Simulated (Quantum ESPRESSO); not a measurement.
# Bands by layer and vacuum level of bilayer T-MgBr2, part 2 of 6

Wanted: the bands by layer, the work function or ionisation potential, and valence spectra of bilayer T-MgBr2.

Quantum ESPRESSO 7.5; DFT, PBEsol, plane waves, ultrasoft GBRV pseudopotentials, scalar-relativistic (the session's first sound run).

So far, gap on the k-mesh (eV): step 2 (the crystal that the slab is cut from) 4.12.

## (3) Relaxing the atoms

System of this step: MgBr2. The cell holds 6 atoms: 4 Br and 2 Mg. Its edges and angles: a = 3.810 Å, b = 3.810 Å, c = 24.390 Å, α = 90.0°, β = 90.0°, γ = 120.0°. It derives from MgBr2. How the cell was made: sheets cut from a layered crystal; 2 sheets. Regions: L1, 1 atom (1 Br); L2, 1 atom (1 Mg); L3, 1 atom (1 Br); rest, 3 atoms (2 Br and 1 Mg). Vacuum lies along c.

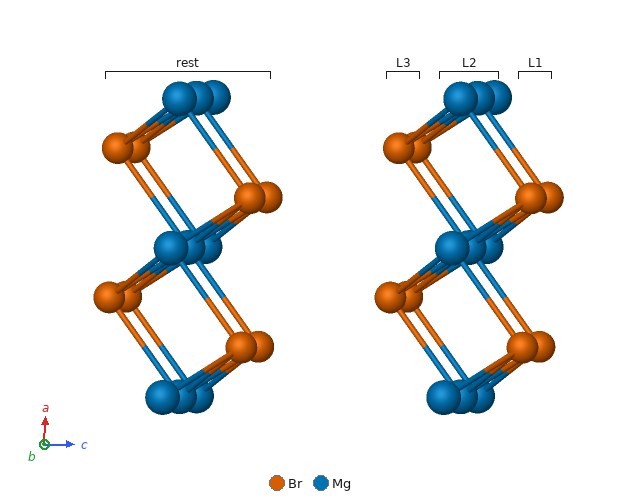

The cell of this step (bromine orange, magnesium blue). 2×2×1 cells are drawn. Some periodic images of atoms are drawn too.

The cut or typed positions aren't at rest, and spectra shift with geometry, so the relaxation comes first. A dispersion term is on, which sets the spacing of the sheets.

relax.in

```
&control
  calculation = 'relax'
  prefix = 'pes'
  outdir = './tmp'
  pseudo_dir = './pp'
  tprnfor = .true.
  nstep = 45
  forc_conv_thr = 0.00117
/
&system
  ibrav = 0
  nat = 6
  ntyp = 2
  ecutwfc = 40.0
  ecutrho = 200.0
  occupations = 'smearing'
  nbnd = 32
  smearing = 'fd'
  degauss = 0.00147
  vdw_corr = 'dft-d3'
  dftd3_version = 4
/
&electrons
  conv_thr = 3.6e-08
  mixing_beta = 0.3
  electron_maxstep = 120
  mixing_mode = 'local-TF'
/
&ions
/
ATOMIC_SPECIES
Br 79.9040 br_pbesol_v1.4.uspp.F.UPF
Mg 24.3050 mg_pbesol_v1.4.uspp.F.UPF
CELL_PARAMETERS angstrom
 3.810000000 0.000000000 0.000000000
 -1.905000000 3.299556788 0.000000000
 0.000000000 0.000000000 24.390000000
ATOMIC_POSITIONS crystal
Br 0.333333333 0.666666667 0.692496925
Mg 0.000000000 0.000000000 0.628331283
Br 0.666666667 0.333333333 0.564165642
Br 0.333333333 0.666666667 0.435834358
Mg 0.000000000 0.000000000 0.371668717
Br 0.666666667 0.333333333 0.307503075
K_POINTS automatic
6 6 1 0 0 0
```

Command:

```sh
> OMP_NUM_THREADS=1 mpirun -n 4 pw.x -nk 4 -in relax.in > relax.out
```

The log of the run:

```text
[banner, memory and clock lines left out]
Program PWSCF v.7.5 starts

          URL

     Message from routine setup:
     using ibrav=0 with symmetry is DISCOURAGED, use correct ibrav instead

     G-vector sticks info

     bravais-lattice index     =            0
     lattice parameter (alat)  =       7.1999  a.u.
     unit-cell volume          =    2069.1358 (a.u.)^3
     number of atoms/cell      =            6
     number of atomic types    =            2
     number of electrons       =        48.00
     number of Kohn-Sham states=           32
     kinetic-energy cutoff     =      40.0000  Ry
     charge density cutoff     =     200.0000  Ry
     scf convergence threshold =      3.6E-08
     mixing beta               =       0.3000
     number of iterations used =            8  local-TF  mixing
     energy convergence thresh.=      1.0E-04
     force convergence thresh. =      1.2E-03
     Exchange-correlation= SLA  PW   PSX  PSC
                           (   1   4  10   8   0   0   0)
     nstep                     =           45

     celldm(1)=   7.199857  celldm(2)=   0.000000  celldm(3)=   0.000000
     celldm(4)=   0.000000  celldm(5)=   0.000000  celldm(6)=   0.000000

     crystal axes: (cart. coord. in units of alat)
               a(1) = (   1.000000   0.000000   0.000000 )
               a(2) = (  -0.500000   0.866025   0.000000 )
               a(3) = (   0.000000   0.000000   6.401575 )

     reciprocal axes: (cart. coord. in units 2 pi/alat)
               b(1) = (  1.000000  0.577350 -0.000000 )
               b(2) = (  0.000000  1.154701  0.000000 )
               b(3) = (  0.000000 -0.000000  0.156212 )

     PseudoPot. # 1 for Br read from file:
     ./pp/br_pbesol_v1.4.uspp.F.UPF
     Pseudo is Ultrasoft + core correction, Zval =  7.0
     Generated by new atomic code, or converted to UPF format
     Using radial grid of  879 points,  6 beta functions with:
                l(1) =   0
                l(2) =   0
                l(3) =   1
                l(4) =   1
                l(5) =   2
                l(6) =   2
     Q(r) pseudized with  8 coefficients,  rinner =    1.200   1.200   1.200
                                                       1.200   1.200

     PseudoPot. # 2 for Mg read from file:
     ./pp/mg_pbesol_v1.4.uspp.F.UPF
     Pseudo is Ultrasoft, Zval = 10.0
     Generated by new atomic code, or converted to UPF format
     Using radial grid of  821 points,  7 beta functions with:
                l(1) =   0
                l(2) =   0
                l(3) =   0
                l(4) =   1
                l(5) =   1
                l(6) =   2
                l(7) =   2
     Q(r) pseudized with  8 coefficients,  rinner =    1.200   1.200   1.200
                                                       1.200   1.200

     atomic species   valence    mass     pseudopotential
     Br                7.00    79.90400     Br( 1.00)
     Mg               10.00    24.30500     Mg( 1.00)

     12 Sym. Ops., with inversion, found

   Cartesian axes

     site n.     atom                  positions (alat units)
         1        Br     tau(   1) = (  -0.0000000   0.5773503   4.4330709  )
         2        Mg     tau(   2) = (   0.0000000   0.0000000   4.0223097  )
         3        Br     tau(   3) = (   0.5000000   0.2886751   3.6115486  )
         4        Br     tau(   4) = (  -0.0000000   0.5773503   2.7900262  )
         5        Mg     tau(   5) = (   0.0000000   0.0000000   2.3792651  )
         6        Br     tau(   6) = (   0.5000000   0.2886751   1.9685039  )

     DFT-D3 Dispersion Correction (3-body terms):
       Reference C6 values for interpolation:

         atom   Coordination number   C6
         Mg         0.000          1366.75
         Mg         0.963           902.54
         Mg         1.950           351.12
         Br         0.000           334.26
         Br         0.997           338.48

       Values used:

         atom   Coordination number  R0_AB[au]  C6      C8
         Br         3.209            3.181    338.47  21401.43
         Mg         6.457            3.292    351.12  31436.69
         Br         3.328            3.181    338.47  21401.43
         Br         3.328            3.181    338.47  21401.43
         Mg         6.457            3.292    351.12  31436.69
         Br         3.209            3.181    338.47  21401.43

         Molecular C6 ( Ry / a.u.^6 ) =     12082.12

     number of k points=     7  Fermi-Dirac smearing, width (Ry)=  0.0015
                       cart. coord. in units 2pi/alat
        k(    1) = (   0.0000000   0.0000000   0.0000000), wk =   0.0555556
        k(    2) = (   0.0000000   0.1924501   0.0000000), wk =   0.3333333
        k(    3) = (   0.0000000   0.3849002   0.0000000), wk =   0.3333333
        k(    4) = (   0.0000000  -0.5773503   0.0000000), wk =   0.1666667
        k(    5) = (   0.1666667   0.2886751   0.0000000), wk =   0.3333333
        k(    6) = (   0.1666667   0.4811252   0.0000000), wk =   0.6666667
        k(    7) = (   0.3333333   0.5773503   0.0000000), wk =   0.1111111

     Dense  grid:    98847 G-vectors     FFT dimensions: (  36,  36, 216)

     Smooth grid:    70883 G-vectors     FFT dimensions: (  30,  30, 192)

     Initial potential from superposition of free atoms

     starting charge      47.3995, renormalised to      48.0000

     negative rho (up, down):  4.953E-04 0.000E+00
     Starting wfcs are   26 randomized atomic wfcs +    6 random wfcs

     per-process dynamical memory:    91.1 Mb

     Self-consistent Calculation

     iteration #  1     ecut=    40.00 Ry     beta= 0.30
     Davidson diagonalization with overlap
     ethr =  1.00E-02,  avg # of iterations =  6.3

     Threshold (ethr) on eigenvalues was too large:
     Diagonalizing with lowered threshold

     Davidson diagonalization with overlap
     ethr =  3.22E-04,  avg # of iterations =  8.0

     negative rho (up, down):  1.598E-04 0.000E+00

     total energy              =    -413.06676400 Ry
     estimated scf accuracy    <       0.14910534 Ry

     iteration #  2     ecut=    40.00 Ry     beta= 0.30
     Davidson diagonalization with overlap
     ethr =  3.11E-04,  avg # of iterations =  1.0

     negative rho (up, down):  5.573E-07 0.000E+00

     total energy              =    -413.00374847 Ry
     estimated scf accuracy    <       0.10247950 Ry

     iteration #  3     ecut=    40.00 Ry     beta= 0.30
     Davidson diagonalization with overlap
     ethr =  2.13E-04,  avg # of iterations =  2.0

     negative rho (up, down):  5.152E-08 0.000E+00

[...]
k = 0.1667 0.4811 0.0000 (  8845 PWs)   bands (ev):

[...]
k = 0.3333 0.5774 0.0000 (  8847 PWs)   bands (ev):

[...]
the Fermi energy is    -0.2137 ev

!    total energy              =    -413.02485042 Ry
[...]
smearing contrib. (-TS)   =       0.00000000 Ry
     internal energy E=F+TS    =    -413.02485042 Ry

     The total energy is F=E-TS. E is the sum of the following terms:
     one-electron contribution =   -1607.93098803 Ry
     hartree contribution      =     803.18587959 Ry
     xc contribution           =    -112.15314368 Ry
     ewald contribution        =     503.95284636 Ry
     DFT-D3 Dispersion         =      -0.07944466 Ry

     convergence has been achieved in  12 iterations

[...]
Forces acting on atoms (cartesian axes, Ry/au):

[...]
atom    5 type  2   force =    -0.00000000   -0.00000000    0.00037255
     atom    6 type  1   force =     0.00000000    0.00000000    0.00068167

     Total force =     0.001731     Total SCF correction =     0.000042
     Energy error            =      2.5E-04 Ry
     Gradient error          =      9.5E-04 Ry/Bohr

     number of scf cycles    =   6
     number of bfgs steps    =   5

     energy             old  =    -413.0246047316 Ry
     energy             new  =    -413.0248504215 Ry

     CASE: energy            _new < energy            _old

     new trust radius        =       0.0013297230 bohr
     new conv_thr            =       0.0000000004 Ry

ATOMIC_POSITIONS (crystal)
[...]
Mg              -0.0000000000       -0.0000000000        0.3718331295
Br               0.6666666670        0.3333333330        0.3102496639

     XML data file
     NEW-OLD atomic charge density approx. for the potential

[...]
per-process dynamical memory:    96.4 Mb

     Self-consistent Calculation

[...]
Threshold (ethr) on eigenvalues was too large:
     Diagonalizing with lowered threshold

[...]
total energy              =    -413.02485324 Ry
[...]
iteration #  2     ecut=    40.00 Ry     beta= 0.30
     Davidson diagonalization with overlap
     ethr =  1.95E-10,  avg # of iterations =  6.7

[...]
total energy              =    -413.02485342 Ry
     estimated scf accuracy    <       0.00000013 Ry

     iteration #  3     ecut=    40.00 Ry     beta= 0.30
     Davidson diagonalization with overlap
     ethr =  1.95E-10,  avg # of iterations =  1.1

     negative rho (up, down):  9.222E-05 0.000E+00

     total energy              =    -413.02485338 Ry
     estimated scf accuracy    <       0.00000019 Ry

     iteration #  4     ecut=    40.00 Ry     beta= 0.30
     Davidson diagonalization with overlap
     ethr =  1.95E-10,  avg # of iterations =  1.3

     negative rho (up, down):  9.191E-05 0.000E+00

     total energy              =    -413.02485338 Ry
     estimated scf accuracy    <       0.00000005 Ry

     iteration #  5     ecut=    40.00 Ry     beta= 0.30
     Davidson diagonalization with overlap
     ethr =  9.49E-11,  avg # of iterations =  2.0

     negative rho (up, down):  9.064E-05 0.000E+00

     total energy              =    -413.02485337 Ry
     estimated scf accuracy    <       0.00000003 Ry

     iteration #  6     ecut=    40.00 Ry     beta= 0.30
     Davidson diagonalization with overlap
     ethr =  6.08E-11,  avg # of iterations =  4.0

     negative rho (up, down):  9.099E-05 0.000E+00

     total energy              =    -413.02485338 Ry
     estimated scf accuracy    <          5.6E-09 Ry

     iteration #  7     ecut=    40.00 Ry     beta= 0.30
     Davidson diagonalization with overlap
     ethr =  1.16E-11,  avg # of iterations =  4.0

     negative rho (up, down):  9.145E-05 0.000E+00

     total energy              =    -413.02485338 Ry
     estimated scf accuracy    <          3.8E-09 Ry

     iteration #  8     ecut=    40.00 Ry     beta= 0.30
     Davidson diagonalization with overlap
     ethr =  7.99E-12,  avg # of iterations =  2.0

     negative rho (up, down):  9.170E-05 0.000E+00

     total energy              =    -413.02485338 Ry
     estimated scf accuracy    <          7.4E-10 Ry

     iteration #  9     ecut=    40.00 Ry     beta= 0.30
     Davidson diagonalization with overlap
     ethr =  1.54E-12,  avg # of iterations =  5.0

     negative rho (up, down):  9.309E-05 0.000E+00

     End of self-consistent calculation

          k = 0.0000 0.0000 0.0000 (  8859 PWs)   bands (ev):

[...]
k = 0.0000 0.1925 0.0000 (  8853 PWs)   bands (ev):

[...]
k = 0.0000 0.3849 0.0000 (  8838 PWs)   bands (ev):

[...]
k = 0.0000-0.5774 0.0000 (  8860 PWs)   bands (ev):

[...]
k = 0.1667 0.2887 0.0000 (  8821 PWs)   bands (ev):

[...]
k = 0.1667 0.4811 0.0000 (  8845 PWs)   bands (ev):

   -76.0568 -76.0568 -43.0158 -43.0158 -43.0141 -43.0141 -43.0140 -43.0140
   -15.3766 -15.3450 -15.1992 -15.1759  -5.5054  -5.4491  -5.0362  -4.8407
    -4.1053  -3.9925  -3.6671  -3.5244  -3.1674  -3.0061  -2.7555  -2.6912
     3.8462   3.9200   4.9548   5.3876   5.5271   5.7004   6.2179   6.6542

          k = 0.3333 0.5774 0.0000 (  8847 PWs)   bands (ev):

   -76.0568 -76.0568 -43.0152 -43.0152 -43.0152 -43.0152 -43.0139 -43.0139
   -15.2285 -15.2285 -15.2029 -15.2029  -5.3100  -5.2080  -4.8381  -4.8381
    -4.6440  -4.6440  -4.1661  -4.0086  -3.1080  -3.1080  -2.8011  -2.8011
     3.9099   4.3615   5.5055   5.5055   6.1659   6.1659   6.8935   7.4529

     the Fermi energy is    -0.2137 ev

!    total energy              =    -413.02485338 Ry
     estimated scf accuracy    <          1.9E-10 Ry
     smearing contrib. (-TS)   =       0.00000000 Ry
     internal energy E=F+TS    =    -413.02485338 Ry

     The total energy is F=E-TS. E is the sum of the following terms:
     one-electron contribution =   -1608.03734563 Ry
     hartree contribution      =     803.23957284 Ry
     xc contribution           =    -112.15282222 Ry
     ewald contribution        =     504.00518981 Ry
     DFT-D3 Dispersion         =      -0.07944819 Ry

     convergence has been achieved in   9 iterations

     negative rho (up, down):  9.309E-05 0.000E+00

     Forces acting on atoms (cartesian axes, Ry/au):

     atom    1 type  1   force =     0.00000000    0.00000000   -0.00071539
     atom    2 type  2   force =     0.00000000   -0.00000000   -0.00046380
     atom    3 type  1   force =     0.00000000   -0.00000000   -0.00082147
     atom    4 type  1   force =     0.00000000    0.00000000    0.00082147
     atom    5 type  2   force =     0.00000000    0.00000000    0.00046380
     atom    6 type  1   force =    -0.00000000   -0.00000000    0.00071539

     Total force =     0.001674     Total SCF correction =     0.000026
     Energy error            =      3.0E-06 Ry
     Gradient error          =      8.2E-04 Ry/Bohr

     bfgs converged in   7 scf cycles and   6 bfgs steps
     (criteria: energy <  1.0E-04 Ry, force <  1.2E-03 Ry/Bohr)

     End of BFGS Geometry Optimization

     Final energy             =    -413.0248533826 Ry

     File ./tmp/pes.bfgs deleted, as requested
Begin final coordinates

ATOMIC_POSITIONS (crystal)
Br               0.3333333330        0.6666666670        0.6897503361
Mg               0.0000000000        0.0000000000        0.6281668705
Br               0.6666666670        0.3333333330        0.5667337949
Br               0.3333333330        0.6666666670        0.4332662051
Mg              -0.0000000000       -0.0000000000        0.3718331295
Br               0.6666666670        0.3333333330        0.3102496639
End final coordinates

     XML data file, charge density, pseudopotentials, collected wavefunctions

                                        0.00s GPU  (     813 calls)
```

Run time: 2.2 min. Hardware: 4 MPI ranks of Intel Xeon Platinum 8375C at 2.90GHz (Ice Lake), shared host.

Step by step:

```
step  energy less that of the first step (eV)  largest force (eV/Å)
   1                                   0.0000                0.3837
   2                                  -0.0114                0.3396
   3                                  -0.0222                0.2942
   4                                  -0.0351                0.2235
   5                                  -0.0470                0.1165
   6                                  -0.0504                0.0243
   7                                  -0.0504                0.0211
```

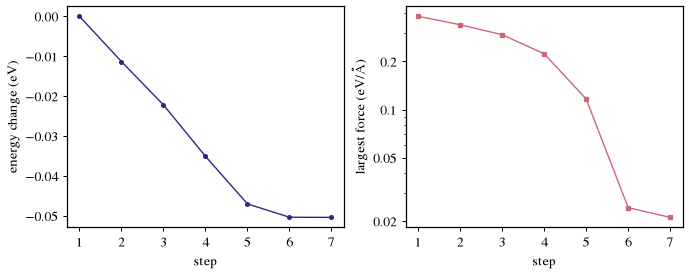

Energy and largest force along the relaxation.

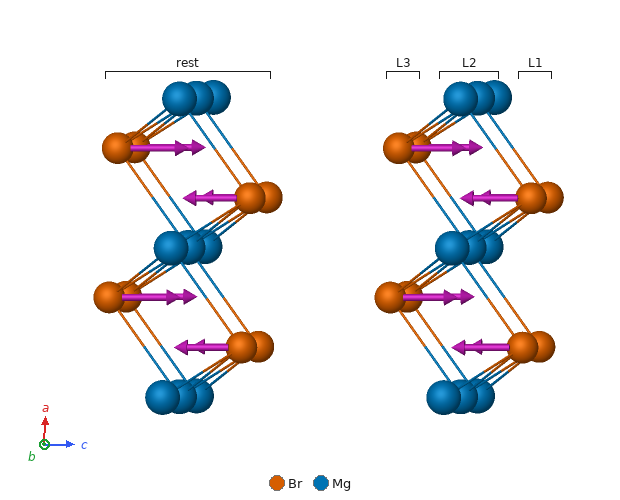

Displacements in the relaxation, exaggerated; the longest in the cell stands for 0.07 Å. 2×2×1 cells are drawn. Some periodic images of atoms are drawn too.

The atoms that moved most (Å):

```
atom     dx     dy      dz  length
 Br1  0.000  0.000  -0.067   0.067
 Br6  0.000  0.000   0.067   0.067
 Br3  0.000  0.000   0.063   0.063
 Br4  0.000  0.000  -0.063   0.063
```

Final coordinates:

```xyz
6
Lattice="3.8100 0.0000 0.0000 -1.9050 3.2996 0.0000 0.0000 0.0000 24.3900" Properties=species:S:1:pos:R:3
Br    0.0000    2.1997   16.8230
Mg    0.0000    0.0000   15.3210
Br    1.9050    1.0999   13.8226
Br    0.0000    2.1997   10.5674
Mg    0.0000    0.0000    9.0690
Br    1.9050    1.0999    7.5670
```

This step gave:

- free energy: -5619.4894 eV
- Fermi energy: -0.2137 eV
- gap on the k-mesh: 4.636 eV

The relaxation ends 8.4 meV an atom lower, with a largest force of 0.021 eV/Å.

(Continued in part 3 of 6.)

[Logs are printed without paths, hosts, clocks, repeated set-up lines and the standing remarks that a program may print on its own settings, such as how far it seeks lower states.]

[Hosts, paths, dates, database ids (printed as entryN), source tags and the programs' standing remarks are cut or masked in the printed files.]

[Maps of the electrostatic potential energy from the unnamed code leave out the sawtooth potential of an applied field or a dipole correction, so their vacuum need not be flat; work functions include it.]
